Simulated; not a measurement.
**A series of single points on LiF**

System: LiF (2 atoms in the cell).
Method: DFT, PBEsol, PAW with the program's default frozen-core files, scalar-relativistic; harmonic phonons by finite displacements, no spin polarisation.

The 7 runs differ only in the geometry, by an even scaling of the cell at fixed fractional positions. The structure derives from an entry of the Crystallography Open Database.

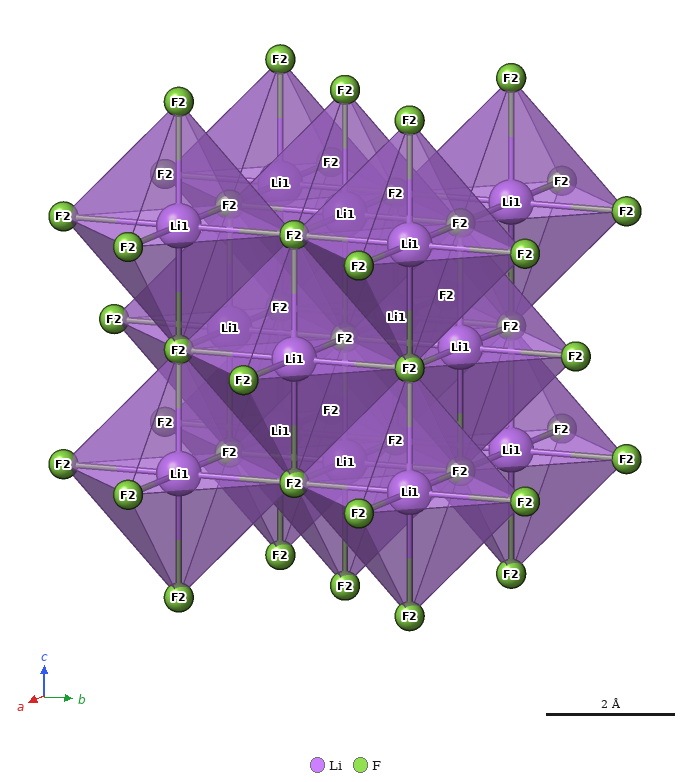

Figure 1. The structure of run 4 (polyhedral view of the cell 4 times as large as that of the calculation, set on its symmetry axes, seen slightly off an axis; polyhedra are completed across the faces of the cell; atoms are numbered from 1 in the order of the input).

## Input of run 4
```yaml
crystal:
  lattice:
    - [1.97091476682, 1.97091476682, 0.0]
    - [-1.97091476682, 1.97091476682, 0.0]
    - [0.0, 1.97091476682, 1.97091476682]
  atoms:
    - { symbol: Li, position: [0.0, 0.0, 0.0] }
    - { symbol: F, position: [0.5, 0.5, 0.0] }
kpoints:
  mp_grid: { grid: [10, 10, 10] }
scf:
  occupations: { method: fixed }
hamiltonian:
  xc: pbesol
  pseudopotentials: { kind: paw }
phonons:
  supercell: [1, 1, 1]
```

Command:
```bash
dft run input.yaml --threads 1 --pin off --max-ram 3072MiB --backend cpu --events-out ev --progress --plain --runs-dir out
```

Lattice vectors (Å) and fractional positions of run 4:
```
   1.970915    1.970915    0.000000
  -1.970915    1.970915    0.000000
   0.000000    1.970915    1.970915
Li  0.000000  0.000000  0.000000
F   0.500000  0.500000  0.000000
```

Run 6 differs from it as follows:
```diff
-    - [1.97091476682, 1.97091476682, 0.0]
-    - [-1.97091476682, 1.97091476682, 0.0]
-    - [0.0, 1.97091476682, 1.97091476682]
+    - [2.00396129248, 2.00396129248, 0.0]
+    - [-2.00396129248, 2.00396129248, 0.0]
+    - [0.0, 2.00396129248, 2.00396129248]
```

## Results, with one run withheld

```tsv
run	volume per atom (Å³)	free energy per atom, from the lowest run given (meV)	gap on the mesh (eV)
1	6.917	45.13	10.55
2	7.209	22.44	10.11
3	7.417	11.56	9.82
4	7.656	3.41	9.51
5	7.840	0.00	9.29
6	8.048	?	?
7	8.286	0.24	8.79
```

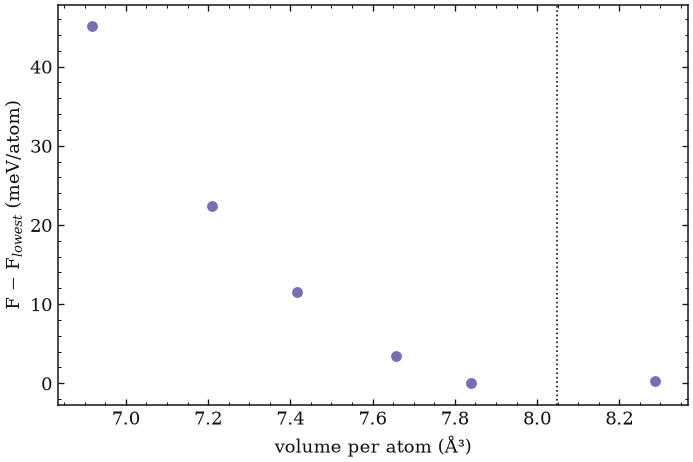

Figure 2. Free energy per atom of the runs given; the dotted line marks run 6.

What should run 6 give?

A cubic polynomial in V^(−2/3) (the Birch–Murnaghan form), fitted to the 6 runs given, misses them by at most 0.04 meV per atom. With x = V^(−2/3) − 0.26023 Å⁻², it reads F = 7.0298 + 1478.8 x + 66524 x² + 42341 x³ (meV per atom). At run 6 it gives −1.25 meV per atom, and the run itself gives −1.27. The fit has its minimum at 8.048 Å³ per atom, where V d²F/dV² gives 71.4 GPa: the bulk modulus at this level, since symmetry fixes the shape and the positions. The gap on the mesh goes, without turning, from 10.55 eV in run 1 to 8.79 eV in run 7; run 6 has 9.05 eV. These are gaps of this functional on this mesh, which can miss the band edges; they aren't the measured gap.

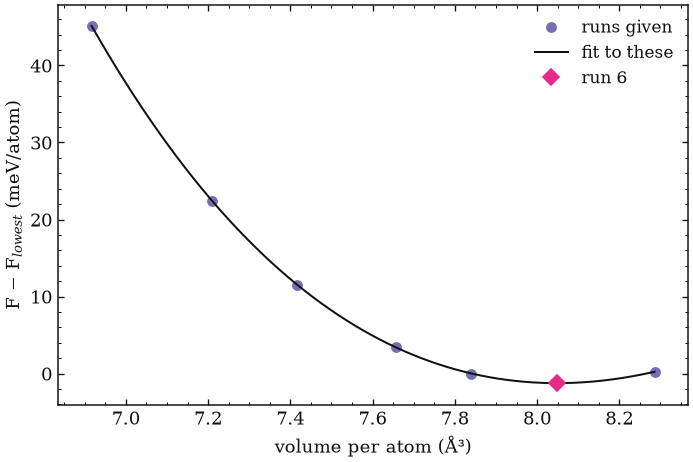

Figure 3. The fit and the withheld run.

## Output, shortened to warnings, some set-up lines, iterations and results (run 6)
```
Basis set: ecut = 420 eV, 331 PW (Γ), exchange–correlation on 40×40×40 points (8 copies of the dense FFT grid, shifted against one another)
Symmetry: 48 space group operations
k-points: 47 of 1000
Initial density: superposition of atomic densities (neutral atoms: chi_scale 0, normalization atom), corrected by the library's trained network
[...]
SCF iter   1: F=—  HF=-1006.564625 eV  |F-HF|=—  |Δ(HF+E_count)|=         —  Δρ=1.42e-2  dr2=1.96e-2  ethr=1.77e-3  ⟨swp⟩=3.9  Hψ=2336  notcnv=0  defer=78
SCF iter   2: F=—  HF=-1006.557272 eV  |F-HF|=—  |Δ(HF+E_count)|=   7.35e-3  Δρ=4.60e-3  dr2=1.52e-3  ethr=1.96e-4  ⟨swp⟩=2.9  Hψ=1076  notcnv=0  defer=89
SCF iter   3: F=—  HF=-1006.556690 eV  |F-HF|=—  |Δ(HF+E_count)|=   5.81e-4  Δρ=7.91e-4  dr2=5.74e-5  ethr=1.52e-5  ⟨swp⟩=2.6  Hψ=681  notcnv=0  defer=92
SCF iter   4: F=—  HF=-1006.556672 eV  |F-HF|=—  |Δ(HF+E_count)|=   1.85e-5  Δρ=2.36e-4  dr2=3.33e-6  ethr=5.74e-7  ⟨swp⟩=2.0  Hψ=679  notcnv=0  defer=49
SCF iter   5: F=—  HF=-1006.556672 eV  |F-HF|=—  |Δ(HF+E_count)|=   4.18e-7  Δρ=3.68e-5  dr2=1.74e-7  ethr=3.33e-8  ⟨swp⟩=2.4  Hψ=606  notcnv=0
[... 12 lines ...]
SCF iter   3: F=—  HF=-1006.556666 eV  |F-HF|=—  |Δ(HF+E_count)|=   5.90e-7  Δρ=2.55e-5  dr2=5.73e-8  ethr=5.70e-9  ⟨swp⟩=2.0  Hψ=1224  notcnv=0
SCF iter   4: F=—  HF=-1006.556666 eV  |F-HF|=—  |Δ(HF+E_count)|=   1.47e-8  Δρ=7.23e-6  dr2=4.21e-9  ethr=5.73e-10  ⟨swp⟩=2.2  Hψ=1279  notcnv=0
SCF iter   5: F=—  HF=-1006.556666 eV  |F-HF|=—  |Δ(HF+E_count)|=  9.24e-10  Δρ=1.46e-6  dr2=1.50e-10  ethr=4.21e-11  ⟨swp⟩=2.3  Hψ=1291  notcnv=0
SCF iter   6: F=-1006.556666 eV  HF=-1006.556666 eV  |F-HF|=2.27e-13  |Δ(HF+E_count)|=  2.18e-11  Δρ=1.28e-7  dr2=7.28e-13  ethr=1.00e-12  ⟨swp⟩=3.3  Hψ=3603  notcnv=0
SCF 3 converged in 6 iterations: F = -1006.556666 eV  dr2 = 7.28e-13
SCF converged after 7 iterations
Free energy (F): -1006.556671 eV
Harris-Foulkes:  -1006.556671 eV  (|F-HF|=2.21e-11)
Internal energy: -1006.556671 eV  (E = F + TS)
E sigma→0 (E₀):  -1006.556671 eV
Fermi energy:    1.024019 eV
--- Per-component energies (eV) ---
  E_band       = -116.088747
  E_kinetic    = 229.976901
  E_local      = -634.858408  (includes V_loc(G=0)·N_el)
  E_nonlocal   = 40.836430
  E_hartree    = 221.191503
  E_xc         = -90.338000
  E_vxc        = -116.639081  (∫ρ·V_xc dr)
  E_paw        = -213.489061  (= ΣΔE_a)
  E_vpaw       = -77.789876  (= ΣTr[D̂ρ^β])
  E_aug_tail   = 0.002111  (compensation charges beyond the density's cutoff)
  E_ewald      = -559.920589
  E_core_change = 0.042443  (= ΣΔE_core)
  E_smearing   = -0.000000  (= −TS)
  E_closure    = 0.000000  (closes the sum)
  Σ components = -1006.556671   (vs F -1006.556671, Δ=0.00e0)
--- Forces (eV/Å), atoms counted from 1 ---
  atom   1  Li    -0.00000000     0.00000000     0.00000000
  atom   2  F     -0.00000000    -0.00000000     0.00000000
  max |Σ_I F_I| component: 1.25e-29 eV/Å
--- Phonons: 2 displaced members + reference (amplitude 0.0025 Å, Σ member SCF iterations 12) ---
  symmetry images taken by strict's conditions (phonons.symmetry_images: auto; settled by no image being taken that strict refuses)
  ASR residual: 8.705e-4 → 0.000e0 eV/Å²; symmetrization residual: 2.784e-4 eV/Å²
  largest component of a force at the reference: 1.3e-29 eV/Å
  ASR residual per site (eV/Å²): 8.70e-4 3.35e-4
  Γ frequencies (cm⁻¹): 0.00 0.00 0.00 299.45 299.45 299.45
  density of states and harmonic sums: on the 26×26×30 q-mesh, interpolated from the force constants of a 1×1×1 supercell (no non-analytic term)
  largest difference from the sums on the solved wave vectors: F 4.59e-1 eV, S 7.17e-4 and C_V 2.58e-4 eV/K
  zero-point energy: 0.074659 eV/cell   skipped modes (ω ≤ 0): 3   left out of the sums: 2.47e-5 of the cell's modes: C_V's classical limit lies that fraction below 3 k_B per atom; for a crystal, a wire or a layer, F and S can be off by more, and a phonons.interpolated_qmesh denser along its …
```

Run times: 7 timed runs behind this (PBEsol phonon) needed 3 to 5.5 s of wall time each (median 3.9 s), on one thread of Intel Xeon Platinum 8488C (Sapphire Rapids). The hosts were shared, and the program was a development build.
